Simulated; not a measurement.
**TiAu: which magnetic order is lowest**

A self-consistent run ends on one state, which hangs on the start. Several orders of TiAu are therefore started and their energies compared.

Program: an electronic-structure code. Level of theory: PBEsol; plane-wave spin-polarised DFT, collinear, default PAW files, self-consistent single point. Results are calculated unless marked as measured.

The experiments to compare with:

“Novel Itinerant Antiferromagnet TiAu” (2014, arxiv:1409.0811) reports for TiAu, orthorhombic Pmma, by neutron diffraction (arc-melted polycrystal): moment (ordered moment per Ti, spin assumed perpendicular to b) 0.15 μB [estimated from a weak magnetic peak seen in a difference pattern, with an assumed spin …].

Report form: the programs' logs are mostly left out.

In doubt: couplings from runs with rigid moments are approximate, which bears on exchange couplings and what follows from them.

### Step 1. The structure

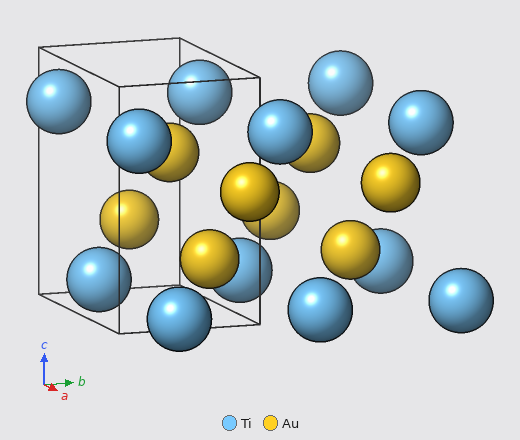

Start, viewed slightly off an axis; titanium blue, gold yellow. 2×2×1 cells are drawn. Some periodic images of atoms are drawn too.

Structure file:

```cif
data_structure
_symmetry_space_group_name_H-M 'P 1'
_symmetry_Int_Tables_number 1
_cell_length_a 4.6151
_cell_length_b 2.9552
_cell_length_c 4.9475
_cell_angle_alpha 90.000
_cell_angle_beta 90.000
_cell_angle_gamma 90.000
_cell_volume 67.48
loop_
_atom_site_label
_atom_site_type_symbol
_atom_site_fract_x
_atom_site_fract_y
_atom_site_fract_z
_atom_site_occupancy
Ti1 Ti 0.25000 0.00000 0.82019 1
Ti2 Ti 0.75000 0.00000 0.17981 1
Au3 Au 0.25000 0.50000 0.32411 1
Au4 Au 0.75000 0.50000 0.67589 1
```

### Step 2. Run 1 (ferro ++)

A self-consistent run from these starting moments shows which magnetic state they lead to.

All moments start parallel, the simplest order.

input.yaml reads:

```yaml
crystal:
  lattice:
    - [4.61507137, 0.0, 0.0]
    - [0.0, 2.9551944, 0.0]
    - [0.0, 0.0, 4.947513]
  atoms:
    - { symbol: Ti, position: [0.25, 0.0, 0.82019051], spin: 1.0 }
    - { symbol: Ti, position: [0.75, 0.0, 0.17980949], spin: 1.0 }
    - { symbol: Au, position: [0.25, 0.5, 0.32411048] }
    - { symbol: Au, position: [0.75, 0.5, 0.67588952] }
magnetization:
  spin_polarized: true
kpoints:
  mp_grid: { grid: [10, 16, 10] }
hamiltonian:
  xc: pbesol
scf:
  occupations: { method: fermi_dirac, width: 0.1 }
checkpoint:
  write: ground.run
  compress: false
  write_wavefunctions: false
  write_every: 100000
```

Run with:

```sh
> dft run input.yaml --threads 4 --pin off --max-ram 8192MiB --backend cpu --events-out ev --progress --plain --runs-dir out
```

The job ended after 50 s (4 threads of Intel Xeon Platinum 8259CL at 2.50GHz (Skylake/Cascade Lake), shared host; peak memory 1.3 GiB).

Site moment by atom:

| atom | site moment (μB) |
| --- | --- |
| Ti1 | 0.610 |
| Ti2 | 0.610 |
| Au3 | 0.025 |
| Au4 | 0.025 |

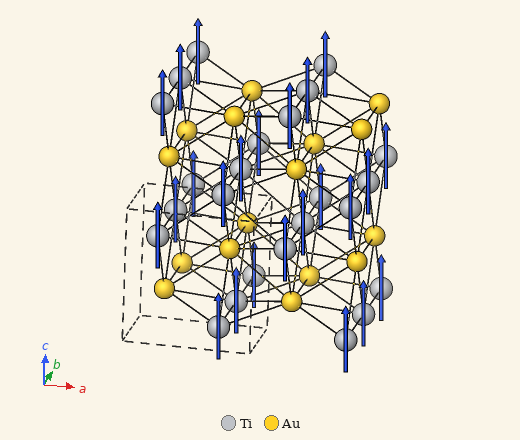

Site moment as arrows, the longest 0.610 μB. Up and down stand for the sign. Arrows give size and sign along the axis of quantisation, drawn up and down the page. 2×2×2 cells are drawn. Some periodic images of atoms are drawn too.

The run ends ferromagnetic, with moments up to 0.610 μB.

### Step 3. Order 2, typed as antiferro q=(0,1/2,0) +−−+

Wavevectors q are in fractions of the reciprocal vectors of the first cell as typed.

Opposed moments come next; the k mesh has the same density, so that energies compare.

This order needs a doubled cell of 8 atoms.

input.yaml, the sections that differ from step 2:

```yaml
crystal:
  lattice:
    - [4.61507137, 0.0, 0.0]
    - [0.0, 5.9103888, 0.0]
    - [0.0, 0.0, 4.947513]
  atoms:
    - { symbol: Ti, position: [0.25, 0.0, 0.82019051], spin: 1.0 }
    - { symbol: Ti, position: [0.25, 0.5, 0.82019051], spin: -1.0 }
    - { symbol: Ti, position: [0.75, 0.0, 0.17980949], spin: -1.0 }
    - { symbol: Ti, position: [0.75, 0.5, 0.17980949], spin: 1.0 }
    - { symbol: Au, position: [0.25, 0.25, 0.32411048] }
    - { symbol: Au, position: [0.25, 0.75, 0.32411048] }
    - { symbol: Au, position: [0.75, 0.25, 0.67588952] }
    - { symbol: Au, position: [0.75, 0.75, 0.67588952] }
kpoints:
  mp_grid: { grid: [10, 8, 10] }
# magnetization, hamiltonian, scf, checkpoint: as in step 2
```

The job ended after 5 min (4 threads; peak memory 3.4 GiB).

The run was cut off at the time limit after its SCF loop had closed; no result of it is taken.

The program's message: “Error: SIGTERM received: cancelled ahead of the end of the searches for a lower state and the checks behind the self-consistent cycle: the result that stood is reported, with what was made of it, and …”

### Step 4. Run 3 (antiferro q=(0,1/2,0) +−+−)

The cell is doubled to 8 atoms to hold this order.

Edit input.yaml of step 3 so:

```diff
@@ -8,4 +8,4 @@
     - { symbol: Ti, position: [0.25, 0.5, 0.82019051], spin: -1.0 }
-    - { symbol: Ti, position: [0.75, 0.0, 0.17980949], spin: -1.0 }
-    - { symbol: Ti, position: [0.75, 0.5, 0.17980949], spin: 1.0 }
+    - { symbol: Ti, position: [0.75, 0.0, 0.17980949], spin: 1.0 }
+    - { symbol: Ti, position: [0.75, 0.5, 0.17980949], spin: -1.0 }
     - { symbol: Au, position: [0.25, 0.25, 0.32411048] }
```

It took 67 s on 4 threads; peak memory 2.2 GiB.

Site moment by atom:

```csv
atom,site moment (μB)
Ti1,0.512
Ti2,-0.512
Ti3,0.512
Ti4,-0.512
Au5,0.000
Au6,0.000
Au7,0.000
Au8,0.000
```

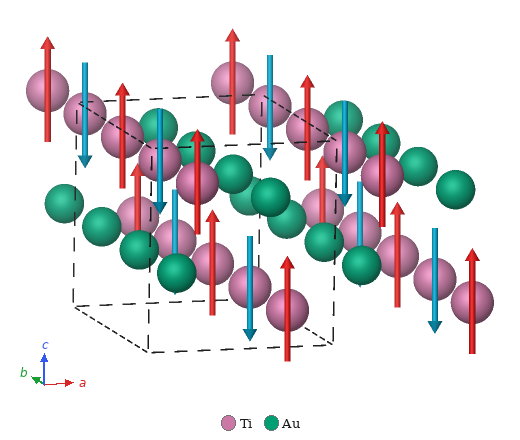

Site moment as arrows, the longest 0.512 μB. Up and down stand for the sign. Arrows give size and sign along the axis of quantisation, drawn up and down the page. The two directions have two colours. 2×2×1 cells are drawn. Some periodic images of atoms are drawn too.

The run ends antiferromagnetic, with moments up to 0.512 μB, 0.420 meV an atom below the first run in free energy.

### Step 5. Start 4: antiferro +−

input.yaml, the sections that differ from step 4:

```yaml
crystal:
  lattice:
    - [4.61507137, 0.0, 0.0]
    - [0.0, 2.9551944, 0.0]
    - [0.0, 0.0, 4.947513]
  atoms:
    - { symbol: Ti, position: [0.25, 0.0, 0.82019051], spin: 1.0 }
    - { symbol: Ti, position: [0.75, 0.0, 0.17980949], spin: -1.0 }
    - { symbol: Au, position: [0.25, 0.5, 0.32411048] }
    - { symbol: Au, position: [0.75, 0.5, 0.67588952] }
kpoints:
  mp_grid: { grid: [10, 16, 10] }
# magnetization, hamiltonian, scf, checkpoint: as in step 4
```

It took 3 min on 4 threads; peak memory 1.4 GiB.

The run ends ferromagnetic, with moments up to 0.610 μB; some typed moments turned over.

### Step 6. Order 5, typed as antiferro q=(1/2,1/2,0) +−+−

This order needs a doubled cell of 8 atoms.

input.yaml, the sections that differ from step 5:

```yaml
crystal:
  lattice:
    - [9.23014274, 0.0, 0.0]
    - [4.61507137, 2.9551944, 0.0]
    - [0.0, 0.0, 4.947513]
  atoms:
    - { symbol: Ti, position: [0.125, 0.0, 0.82019051], spin: 1.0 }
    - { symbol: Ti, position: [0.625, 0.0, 0.82019051], spin: -1.0 }
    - { symbol: Ti, position: [0.375, 0.0, 0.17980949], spin: 1.0 }
    - { symbol: Ti, position: [0.875, 0.0, 0.17980949], spin: -1.0 }
    - { symbol: Au, position: [0.875, 0.5, 0.32411048] }
    - { symbol: Au, position: [0.375, 0.5, 0.32411048] }
    - { symbol: Au, position: [0.125, 0.5, 0.67588952] }
    - { symbol: Au, position: [0.625, 0.5, 0.67588952] }
kpoints:
  mp_grid: { grid: [9, 18, 9] }
# magnetization, hamiltonian, scf, checkpoint: as in step 5
```

Wall time 3.1 min (4 threads); peak memory 4.4 GiB; 12 min of CPU time.

The run ends antiferromagnetic, with moments up to 0.214 μB, 7.92 meV an atom above the first run in free energy.

### Step 7. Start 6: antiferro q=(0,0,1/2) +−−+

The cell is doubled to 8 atoms to hold this order.

This run holds the same structure in another cell (a 9.230 → 4.615 Å, b 5.480 → 2.955 Å, c 4.948 → 9.895 Å, γ 32.6 → 90.0°).

input.yaml, the sections that differ from step 6:

```yaml
crystal:
  lattice:
    - [4.61507137, 0.0, 0.0]
    - [0.0, 2.9551944, 0.0]
    - [0.0, 0.0, 9.895026]
  atoms:
    - { symbol: Ti, position: [0.25, 0.0, 0.410095255], spin: 1.0 }
    - { symbol: Ti, position: [0.25, 0.0, 0.910095255], spin: -1.0 }
    - { symbol: Ti, position: [0.75, 0.0, 0.089904745], spin: -1.0 }
    - { symbol: Ti, position: [0.75, 0.0, 0.589904745], spin: 1.0 }
    - { symbol: Au, position: [0.25, 0.5, 0.16205524] }
    - { symbol: Au, position: [0.25, 0.5, 0.66205524] }
    - { symbol: Au, position: [0.75, 0.5, 0.33794476] }
    - { symbol: Au, position: [0.75, 0.5, 0.83794476] }
kpoints:
  mp_grid: { grid: [10, 16, 5] }
# magnetization, hamiltonian, scf, checkpoint: as in step 6
```

The job ended after 63 s (4 threads; peak memory 2.1 GiB).

The run ends antiferromagnetic, with moments up to 0.704 μB, 2.96 meV an atom below the first run in free energy.

### Step 8. Ranking

Lowest of the starts tried; no proof of the ground state; «order kept» is no where a typed moment turned over or fell under 0.15 μB. Ranking, by row:

```
                 typed order        final state  order kept  energy over the lowest (meV an atom)  energy (meV a magnetic atom)  largest moment (μB)  net moment (μB a cell)  atoms
  antiferro q=(0,0,1/2) +--+  antiferromagnetic         yes                                     0                             0                0.704                       0      8
  antiferro q=(0,1/2,0) +-+-  antiferromagnetic         yes                                 2.537                         5.075                0.512                       0      8
                    ferro ++      ferromagnetic         yes                                 2.957                         5.914                 0.61                   1.537      4
                antiferro +-      ferromagnetic          no                                 2.957                         5.914                 0.61                   1.537      4
antiferro q=(1/2,1/2,0) +-+-  antiferromagnetic         yes                                 10.88                         21.75                0.214                       0      8
```

### Step 9. Against a Heisenberg model

Couplings from a run on the lowest state (rigid moments), the nearest shells, then any above a tenth of the largest J:

```csv
pair,distance (Å),mean J (meV),range within the shell (meV)
Ti–Ti,2.91,20.4,0
Ti–Ti,2.96,7.84,0
Ti–Ti,3.92,-0.380,0
Ti–Ti,4.15,-1.19,0
Ti–Ti,4.62,0.610,0
Ti–Ti,4.91,-0.192,0
Ti–Ti,4.95,-0.341,0
Ti–Ti,5.48,-0.117,0
Ti–Ti,5.91,-3.14,0
```

With E = −Σ J e·e over ordered pairs, summed pair by pair out to 9.25 Å, the orders cost (meV a magnetic atom):

| typed order | self-consistent | from the couplings |
| --- | --- | --- |
| antiferro q=(0,0,1/2) +--+ | 0.0 | 0.0 |
| antiferro q=(0,1/2,0) +-+- | 5.1 | 23.4 |
| ferro ++ | 5.9 | 6.2 |
| antiferro q=(1/2,1/2,0) +-+- | 21.8 | 72.4 |

### Step 10. Results

```
lowest state found                : antiferromagnetic (typed antiferro q=(0,0,1/2) +−−+)
largest site moment in that state : 0.704 μB
net moment a cell in that state   : 0 μB
next state                        : antiferromagnetic, 5.07 meV a magnetic atom higher
```

What this shows: Of the runs that finished, the antiferromagnetic state from the start «antiferro q=(0,0,1/2) +−−+» lies lowest, with moments up to 0.704 μB, 5.1 meV a magnetic atom below the next, another antiferromagnetic state. 1 of 5 starts lost or turned typed moments, so their energies belong to the state reached, not the one typed. A coupling run on the lowest state with moments reads a negative rotation (-18 meV a cell at q = (0.00, 0.19, 0.00) of its cell, a point of a coarse mesh), so another order, collinear or not, may lie lower; for orders in the ranking the self-consistent energies outweigh this reading. The couplings rank the orders otherwise than the self-consistent runs; why was not tested. Not in the ranking, since the run did not finish: «antiferro q=(0,1/2,0) +−−+». These are free energies at a smearing of 0.1 eV; extrapolated to zero width the step to the next state is 8.92 meV a magnetic atom.

Caveats: The k meshes of the cells are not all equivalent, which blurs small differences. Only free energies at a smearing of 0.1 eV are compared; with states at the Fermi level the differences shift at zero width. Only 4 distinct collinear end states were compared; further patterns, canted and longer-period orders are not in the ranking. Computed site moments are spin alone, inside a sphere; measured ones hold the orbital part as well. The cell is a computed entry of a database, at its computed volume; whether it is the phase that this substance takes at low temperature was not checked, so the results belong to this structure alone.

Comparison with the measured values:

```
        quantity  measured           PBEsol
moment (Ti) (μB)      0.15  0.70 (+369.6 %)
```

Measured values from arxiv:1409.0811 (2014).

**Verdict.** The moment is off by +369.6 %: a clear miss. No cell relaxation is part of this session.

[Logs and program files are shortened in this print: banners, set-up blocks, solver, clock and traceback lines can be left out without a mark of their own.]

[Logs are printed without paths, hosts, clocks, repeated set-up lines and the standing remarks that a program may print on its own settings, such as how far it seeks lower states.]

[Hosts, paths, dates, database ids (printed as entryN), source tags and the programs' standing remarks are cut or masked in the printed files.]

[Where a cell is said to come from a database of computed structures, the database is the Materials Project.]
